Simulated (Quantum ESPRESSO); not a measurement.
# Infrared and Raman spectrum of AlP from first principles

AlP, hexagonal, space group P6₃mc (No. 186), with a = 3.829 Å and c = 6.289 Å. Zone-centre modes computed with LDA in Quantum ESPRESSO (a plane-wave cutoff of 490 eV and 9 × 9 × 4 k-points), at the computed lattice constants. Each line is drawn with a width of 10 cm⁻¹, chosen for the plot; the lines are those of transverse modes, and the longitudinal ones of polar modes lie higher.

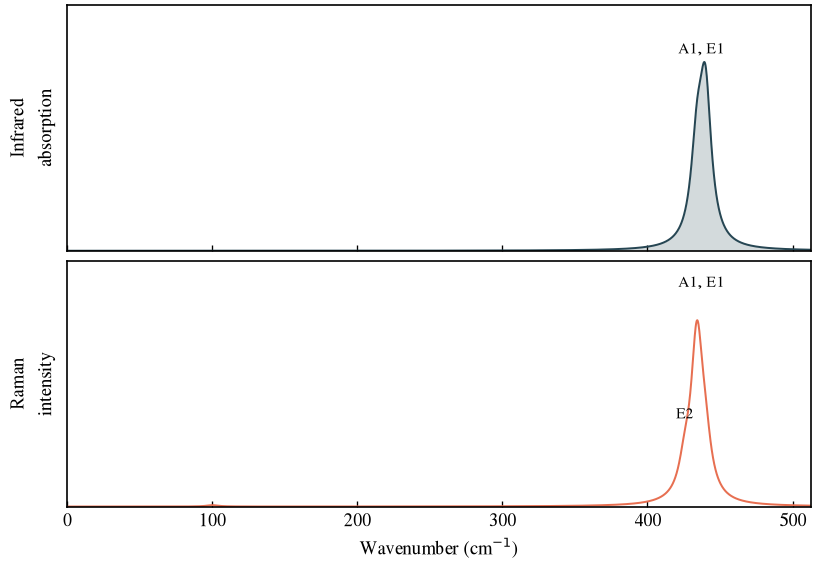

## Read from the plot

1. At which wavenumber is the strongest infrared line?
2. How many lines does the infrared spectrum show, counting those above 3 % of the strongest?
3. Is there a mode that shows in both spectra, and what does that say about the crystal?

## Answers

1. 439.9 cm⁻¹.
2. Two, although there are 9 optical modes at the zone centre.
3. Yes, at 434 and 440 cm⁻¹, so the crystal has no centre of inversion.

| frequency (cm⁻¹) | modes | infrared (strongest = 100) | Raman (strongest = 100) |
| --- | --- | --- | --- |
| 100.2 | 2 | 0 | 0.8 |
| 335.9 | 1 | 0 | 0 |
| 399.7 | 1 | 0 | 0 |
| 425.8 | 2 | 0 | 18 |
| 434.1 | 1 | 58 | 100 |
| 439.9 | 2 | 100 | 26 |

This is not the usual form of AlP, which has the space group F4̄3m.

Measured cost of this study's runs, whether or not they are used above (LDA, AlP, 4 atoms, k-mesh 9×9×4, cutoff 36 Ry), on shared hosts:

| program | run | hardware | wall time |
| --- | --- | --- | --- |
| Quantum ESPRESSO's pw.x | SCF | 4 MPI ranks of Arm Neoverse V2 | 5 s |
| Quantum ESPRESSO's ph.x | phonons by linear response | 4 MPI ranks of Arm Neoverse V2 | 3.8 min |
| Quantum ESPRESSO's dynmat.x | zone-centre modes, IR and Raman | 1 thread of Arm Neoverse V2 | 0.53 s |

Each time is that of one step. Some steps read the files of earlier runs, which need not all be listed here.

[This study's Quantum ESPRESSO runs used a patched development version (8.0dev).]
